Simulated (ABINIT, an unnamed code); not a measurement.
**Converging GW for CsAsF6 (R-3) in ABINIT**

Wanted: a converged G0W0 gap of CsAsF6 (R-3), or an estimate of the limit.

Main program and level: ABINIT 10.8.3; PBEsol and many-body steps on it, plane waves.

## (1) Set-up

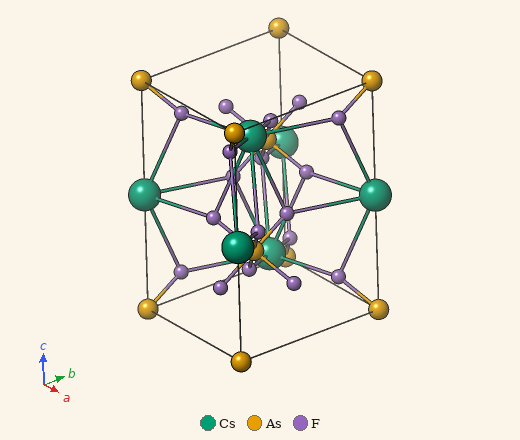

Start, viewed slightly off an axis; caesium teal, arsenic orange, fluorine purple. This picture shows the conventional cell, with its axes. Bonds to atoms that aren't drawn are left out. Some periodic images of atoms are drawn too.

The cell and positions are those that the Materials Project relaxed with its own functionals (PBE, PBE+U or r2SCAN), kept fixed. Spin-orbit coupling is left out unless a step names it.

## (2) Empty states on the mesh, 2×2×2 mesh, 484 bands

This step: ABINIT 10.8.3; DFT, PBEsol, plane waves, norm-conserving pseudopotentials.

The sums over transitions need many empty states on a uniform mesh; this step solves for them.

File run.abi:

```
acell 3*1.0 Angstrom
rprim 
  3.855859826403 2.226181708716 2.622049894613
  -3.855859826403 2.226181708716 2.622049894613
  -0.000000000000 -4.452363417478 2.622049894574
ntypat 3
znucl 55 33 9
natom 8
typat 1 2 3 3 3 3 3 3
xred 
  0.500000000000 0.500000000000 0.500000000000
  -0.000000000000 -0.000000000000 -0.000000000000
  0.189597360000 0.275478300000 0.922344570000
  0.275478300000 0.922344570000 0.189597360000
  0.077655430000 0.810402640000 0.724521700000
  0.724521700000 0.077655430000 0.810402640000
  0.810402640000 0.724521700000 0.077655430000
  0.922344570000 0.189597360000 0.275478300000
pp_dirpath "pseudos"
pseudos "Cs.upf, As.upf, F.upf"
ecut 44
ngkpt 2 2 2
nshiftk 1
shiftk 0 0 0
kptopt 1
chksymbreak 0
iscf -2
irdden 1
istwfk *1
nband 484
nbdbuf 44
tolwfr 1e-09
nstep 60
prtvol 0
indata_prefix "in"
outdata_prefix "out"
tmpdata_prefix "tmp"
```

Started as:

```bash
$ OMP_NUM_THREADS=1 mpirun -n 8 abinit run.abi > log
```

Numbers of over 12 decimals in the logs are rounded to 6 here.

The log of the run:

```text
.Version 10.8.3 of ABINIT. v10.8.2 released Aug 2026.

 Symmetries : space group R-3 (#148); Bravais hR (rhombohedral)
[... echo of the input left out ...]
== DATASET  1 ==================================================================
-   mpi_nproc: 8, omp_nthreads: 1 (-1 if OMP is not activated)
-    --> not optimal distribution: autoparal keyword recommended in input file <--

--- !DatasetInfo
iteration_state: {dtset: 1, }
dimensions: {natom: 8, nkpt: 4, mband: 484, nsppol: 1, nspinor: 1, nspden: 1, mpw: 12752, }
cutoff_energies: {ecut:  44.0, pawecutdg:  -1.0, }
[...]
4.43643    4.47199    4.47200    4.47753    4.49666    4.49673    4.50365    4.50791
   4.50829    4.51388    4.51399    4.51676    4.51895    4.53880    4.54090    4.54518
   4.55395    4.56971    4.57833    4.58196
 prteigrs : prtvol=0 or 1, do not print more k-points.

== END DATASET(S) ==============================================================
================================================================================

 -outvars: echo values of variables after computation  --------
            nband         484
             nkpt           4
          spgroup         148
 [... the other variables as echoed above ...]

 Calculation completed.
```

The job ended after 6.9 min (8 MPI ranks of Arm Neoverse V2, shared host; peak memory 1.3 GiB; 55 min of CPU time).

Numbers from this step:

| Property | Result |
| --- | --- |
| gap | 5.678 eV |
| k of the valence top | 0, 0, 0 |
| k of the conduction bottom | 0, 0, 0 |
| least direct gap | 5.678 eV |
| k points computed | 4 |
| lowest point of the top converged band, above the valence top | 117.1227 eV |

On this mesh the gap is 5.678 eV.

The density comes from a self-consistent run that is not shown.

## (3) Screening, 2×2×2 mesh, 87 bands, screening to 76.2 eV

The RPA dielectric matrix is built and inverted for each q.

This step: RPA screening on PBEsol, plane waves, norm-conserving pseudopotentials.

Edit run.abi of step 2 so:

```diff
@@ -26,10 +26,11 @@
 chksymbreak 0
-iscf -2
-irdden 1
 istwfk *1
-nband 484
-nbdbuf 44
-tolwfr 1e-09
-nstep 60
-prtvol 0
+occopt 1
+irdwfk 1
+optdriver 3
+nband 87
+ecuteps 2.8
+inclvkb 2
+awtr 1
+symchi 1
 indata_prefix "in"
```

The log of the run:

```text
.Version 10.8.3 of ABINIT. v10.8.2 released Aug 2026.

 Symmetries : space group R-3 (#148); Bravais hR (rhombohedral)
[... echo of the input left out ...]
== DATASET  1 ==================================================================
-   mpi_nproc: 8, omp_nthreads: 1 (-1 if OMP is not activated)

--- !DatasetInfo
iteration_state: {dtset: 1, }
dimensions: {natom: 8, nkpt: 4, mband: 87, nsppol: 1, nspinor: 1, nspden: 1, mpw: 12752, }
cutoff_energies: {ecut:  44.0, pawecutdg:  -1.0, }
electrons: {nelect:   7.40000000E+01, charge:   0.00000000E+00, occopt:   1.00000000E+00, tsmear:   1.00000000E-02, }

 SCREENING: Calculation of the susceptibility and dielectric matrices

 Based on a program developped by R.W. Godby, V. Olevano, G. Onida, and L. Reining.
 Incorporated in ABINIT by V. Olevano, G.-M. Rignanese, and M. Torrent.
.Using double precision arithmetic ; gwpc =  8

[... cell and pseudopotentials left out ...]
--------------------------------------------------------------------------------

 ==== K-mesh for the wavefunctions ====
 Number of points in the irreducible wedge :     4
[... list of points left out ...]
 Together with  6 symmetry operations and time-reversal symmetry
 yields     8 points in the full Brillouin Zone.

 ==== Q-mesh for the screening function ====
 Number of points in the irreducible wedge :     4
[... list of points left out ...]
 Together with  6 symmetry operations and time-reversal symmetry
 yields     8 points in the full Brillouin Zone.

 setmesh: FFT mesh size selected  =    36x   36x   36
          total number of points  =        46656

 vcoul_init : cutoff-mode = AUXILIARY_FUNCTION
 q-points for optical limit:   1
     1)      0.000010    0.000020    0.000030

- screening: taking advantage of time-reversal symmetry
- Maximum band index for partially occupied states nbvw = 37
- Remaining bands to be divided among processors   nbcw = 50
- Number of bands treated by each node ~6

 Number of electrons calculated from density =   74.0000; Expected =   74.0000
 average of density, n =  0.081201
 r_s =    1.4326
 omega_plasma =   27.4876 [eV]

 calculating chi0 at frequencies [eV] :
  1    0.000000E+00    0.000000E+00
  2    0.000000E+00    2.748756E+01

--------------------------------------------------------------------------------
  q-point number  1        q = ( 0.000000, 0.000000, 0.000000) [r.l.u.]
--------------------------------------------------------------------------------
[... chi0 elements left out ...]
 For q-point:  0.000010 0.000020 0.000030
  dielectric constant =   1.9797
  dielectric constant without local fields =   2.2183

  Average fulfillment of the sum rule on Im[epsilon] for q-point    1 :     22.45  [%]
[... wings left out ...]
  q-point number  2        q = ( 0.500000, 0.000000, 0.000000) [r.l.u.]
--------------------------------------------------------------------------------
[... chi0 elements left out ...]
  Average fulfillment of the sum rule on Im[epsilon] for q-point    2 :     27.94  [%]

 [... 2 further q-points ...]
```

Wall time 21 s (8 MPI ranks); peak memory 3.4 GiB; 2.7 min of CPU time.

Numbers from this step:

```
ε∞ with local fields, on this mesh, along the program's q direction : 1.980
the same without local fields                                       : 2.218
plasma frequency                                                    : 27.49 eV
plane waves in the screening matrix                                 : 213
```

Local fields lower ε∞ by 11 %. On a Γ-centred mesh this coarse the value itself is usually too large, while a short band sum pulls it down.

## (4) 87 bands, 76.2 eV

The self-energy is evaluated for the states that the input lists, and the levels follow from it, in one-shot runs by the linearised quasiparticle equation.

This step: G0W0 on PBEsol, plane waves, norm-conserving pseudopotentials.

Edit run.abi of step 3 so:

```diff
@@ -29,8 +29,15 @@
 irdwfk 1
-optdriver 3
+optdriver 4
 nband 87
+gwcalctyp 0
+ecutsigx 44
+symsigma 1
+nkptgw 1
+kptgw 
+  0.0000000000 0.0000000000 0.0000000000
+bdgw 
+  35 39
 ecuteps 2.8
-inclvkb 2
-awtr 1
-symchi 1
+irdscr 1
+ppmodel 1
 indata_prefix "in"
```

The log of the run:

```text
.Version 10.8.3 of ABINIT. v10.8.2 released Aug 2026.

 Symmetries : space group R-3 (#148); Bravais hR (rhombohedral)
[... echo of the input left out ...]
== DATASET  1 ==================================================================
-   mpi_nproc: 8, omp_nthreads: 1 (-1 if OMP is not activated)

--- !DatasetInfo
iteration_state: {dtset: 1, }
dimensions: {natom: 8, nkpt: 4, mband: 87, nsppol: 1, nspinor: 1, nspden: 1, mpw: 12752, }
cutoff_energies: {ecut:  44.0, pawecutdg:  -1.0, }
electrons: {nelect:   7.40000000E+01, charge:   0.00000000E+00, occopt:   1.00000000E+00, tsmear:   1.00000000E-02, }

 SIGMA: Calculation of the GW corrections

 Based on a program developped by R.W. Godby, V. Olevano, G. Onida, and L. Reining.
 Incorporated in ABINIT by V. Olevano, G.-M. Rignanese, and M. Torrent.
.Using double precision arithmetic ; gwpc =  8

[... cell and pseudopotentials left out ...]
--------------------------------------------------------------------------------

 ==== K-mesh for the wavefunctions ====
 Number of points in the irreducible wedge :     4
[... list of points left out ...]
 Together with  6 symmetry operations and time-reversal symmetry
 yields     8 points in the full Brillouin Zone.

 ==== Q-mesh for screening function ====
 Number of points in the irreducible wedge :     4
[... list of points left out ...]
 Together with  6 symmetry operations and time-reversal symmetry
 yields     8 points in the full Brillouin Zone.

 vcoul_init : cutoff-mode = AUXILIARY_FUNCTION
 q-points for optical limit:   1
     1)      0.000010    0.000020    0.000030
 setmesh: FFT mesh size selected  =    60x   60x   60
          total number of points  =       216000

 Number of electrons calculated from density =   74.0000; Expected =   74.0000
 average of density, n =  0.081201
 r_s =    1.4326
 omega_plasma =   27.4876 [eV]

 === KS Band Gaps ===
  >>>> For spin  1
   Minimum direct gap =   5.6780 [eV], located at k-point      :   0.0000  0.0000  0.0000
   Fundamental gap    =   5.6780 [eV], Top of valence bands at :   0.0000  0.0000  0.0000
                                       Bottom of conduction at :   0.0000  0.0000  0.0000
 SIGMA fundamental parameters:
 PLASMON POLE MODEL  1
 number of plane-waves for SigmaX                12717
 number of plane-waves for SigmaC and W            213
 number of plane-waves for wavefunctions         12717
 number of bands                                    87
 number of independent spin polarizations            1
 number of spinorial components                      1
 number of k-points in IBZ                           4
 number of q-points in IBZ                           4
 number of symmetry operations                       6
 number of k-points in BZ                            8
 number of q-points in BZ                            8
 number of frequencies for dSigma/dE                 9
 frequency step for dSigma/dE [eV]                0.25
 number of omega for Sigma on real axis              0
 max omega for Sigma on real axis  [eV]           0.00
 zcut for avoiding poles [eV]                     0.10

 EPSILON^-1 parameters (SCR file):
 dimension of the eps^-1 matrix on file            213
 dimension of the eps^-1 matrix used               213
 number of plane-waves for wavefunctions         12717
 number of bands                                    87
 number of q-points in IBZ                           4
 number of frequencies                               2
 number of real frequencies                          1
 number of imag frequencies                          1

 matrix elements of self-energy operator (all in [eV])

 Perturbative Calculation

--- !SelfEnergy_ee
iteration_state: {dtset: 1, }
kpoint     : [   0.000,    0.000,    0.000, ]
spin       : 1
KS_gap     :    5.678
QP_gap     :   10.893
Delta_QP_KS:    5.215
data: !SigmaeeData |
     Band     E0 <VxcDFT>   SigX SigC(E0)      Z dSigC/dE  Sig(E)    E-E0       E
       35  -1.889 -22.522 -30.392   5.092   0.815  -0.227 -24.787  -2.264  -4.153
       36  -1.889 -22.522 -30.392   5.092   0.815  -0.227 -24.787  -2.264  -4.153
       37  -1.636 -22.969 -30.875   5.141   0.815  -0.228 -25.222  -2.252  -3.888
       38   4.042 -18.327 -13.375  -1.555   0.872  -0.146 -15.364   2.963   7.005
       39   8.175 -11.625  -6.779  -2.177   0.888  -0.126  -9.256   2.369  10.544

== END DATASET(S) ==============================================================
================================================================================

 -outvars: echo values of variables after computation  --------
           etotal      0.0000000000E+00
            nband          87
             nkpt           4
          spgroup         148
 [... the other variables as echoed above ...]

 Calculation completed.
```

It took 4.2 s on 8 MPI ranks; peak memory 1.4 GiB.

Numbers from this step:

```
G0W0 gap on the points computed              : 10.89 eV
starting gap on the mesh                     : 5.678 eV
k of the valence top                         : 0, 0, 0
k of the conduction bottom                   : 0, 0, 0
Z at the valence top                         : 0.815
Z at the conduction bottom                   : 0.872
least direct G0W0 gap on the computed points : 10.89 eV
```

The gap on the mesh goes from 5.68 eV to 10.89 eV, a correction of +5.22 eV.

## (5) Screening, 2×2×2 mesh, 201 bands, screening to 141.5 eV

This step: RPA screening on PBEsol, plane waves, norm-conserving pseudopotentials.

Edit run.abi of step 4 so:

```diff
@@ -29,15 +29,8 @@
 irdwfk 1
-optdriver 4
-nband 87
-gwcalctyp 0
-ecutsigx 44
-symsigma 1
-nkptgw 1
-kptgw 
-  0.0000000000 0.0000000000 0.0000000000
-bdgw 
-  35 39
-ecuteps 2.8
-irdscr 1
-ppmodel 1
+optdriver 3
+nband 201
+ecuteps 5.2
+inclvkb 2
+awtr 1
+symchi 1
 indata_prefix "in"
```

The log of the run:

```text
.Version 10.8.3 of ABINIT. v10.8.2 released Aug 2026.

 Symmetries : space group R-3 (#148); Bravais hR (rhombohedral)
[... echo of the input left out ...]
== DATASET  1 ==================================================================
-   mpi_nproc: 8, omp_nthreads: 1 (-1 if OMP is not activated)

--- !DatasetInfo
iteration_state: {dtset: 1, }
dimensions: {natom: 8, nkpt: 4, mband: 201, nsppol: 1, nspinor: 1, nspden: 1, mpw: 12752, }
cutoff_energies: {ecut:  44.0, pawecutdg:  -1.0, }
electrons: {nelect:   7.40000000E+01, charge:   0.00000000E+00, occopt:   1.00000000E+00, tsmear:   1.00000000E-02, }

 SCREENING: Calculation of the susceptibility and dielectric matrices

 Based on a program developped by R.W. Godby, V. Olevano, G. Onida, and L. Reining.
 Incorporated in ABINIT by V. Olevano, G.-M. Rignanese, and M. Torrent.
.Using double precision arithmetic ; gwpc =  8

[... cell and pseudopotentials left out ...]
--------------------------------------------------------------------------------

 ==== K-mesh for the wavefunctions ====
 Number of points in the irreducible wedge :     4
[... list of points left out ...]
 Together with  6 symmetry operations and time-reversal symmetry
 yields     8 points in the full Brillouin Zone.

 ==== Q-mesh for the screening function ====
 Number of points in the irreducible wedge :     4
[... list of points left out ...]
 Together with  6 symmetry operations and time-reversal symmetry
 yields     8 points in the full Brillouin Zone.

 setmesh: FFT mesh size selected  =    40x   40x   40
          total number of points  =        64000

 vcoul_init : cutoff-mode = AUXILIARY_FUNCTION
 q-points for optical limit:   1
     1)      0.000010    0.000020    0.000030

- screening: taking advantage of time-reversal symmetry
- Maximum band index for partially occupied states nbvw = 37
- Remaining bands to be divided among processors   nbcw = 164
- Number of bands treated by each node ~20

 Number of electrons calculated from density =   74.0000; Expected =   74.0000
 average of density, n =  0.081201
 r_s =    1.4326
 omega_plasma =   27.4876 [eV]

 calculating chi0 at frequencies [eV] :
  1    0.000000E+00    0.000000E+00
  2    0.000000E+00    2.748756E+01

--------------------------------------------------------------------------------
  q-point number  1        q = ( 0.000000, 0.000000, 0.000000) [r.l.u.]
--------------------------------------------------------------------------------
[... chi0 elements left out ...]
 For q-point:  0.000010 0.000020 0.000030
  dielectric constant =   2.0199
  dielectric constant without local fields =   2.2944

  Average fulfillment of the sum rule on Im[epsilon] for q-point    1 :     46.47  [%]
[... wings left out ...]
  q-point number  2        q = ( 0.500000, 0.000000, 0.000000) [r.l.u.]
--------------------------------------------------------------------------------
[... chi0 elements left out ...]
  Average fulfillment of the sum rule on Im[epsilon] for q-point    2 :     50.87  [%]

 [... 2 further q-points ...]
```

It took 73 s on 8 MPI ranks; peak memory 4.3 GiB; 9.7 min of CPU time.

This step gave:

```yaml
eps_infinity_with_local_fields_on_this_mesh_along_the_program_s_q_direction: 2.020
the_same_without_local_fields: 2.294
plasma_frequency: 27.49 eV
plane_waves_in_the_screening_matrix: 497
```

(Part 1 of 2 ends here.)

[Paths, hosts, dates, memory and timing lines, banners, echoed tables and standing remarks are left out of the program output.]

[Logs are printed without paths, hosts, clocks, repeated set-up lines and the standing remarks that a program may print on its own settings, such as how far it seeks lower states.]

[Runs of the session that timed out or met a known fault of the program may be left out.]

[Hosts, paths, dates, database ids (printed as entryN), source tags and the programs' standing remarks are cut or masked in the printed files.]

[G0W0 gaps are taken among the corrected bands and points alone; a level outside them can change the order at an edge.]

[Where the unnamed code stands beside ABINIT at settings called matched, ABINIT's density can come from a denser mesh and the files from another edition; pairs whose starting gaps differed by over 0.03 eV were left out, so agreement reads better than it is.]
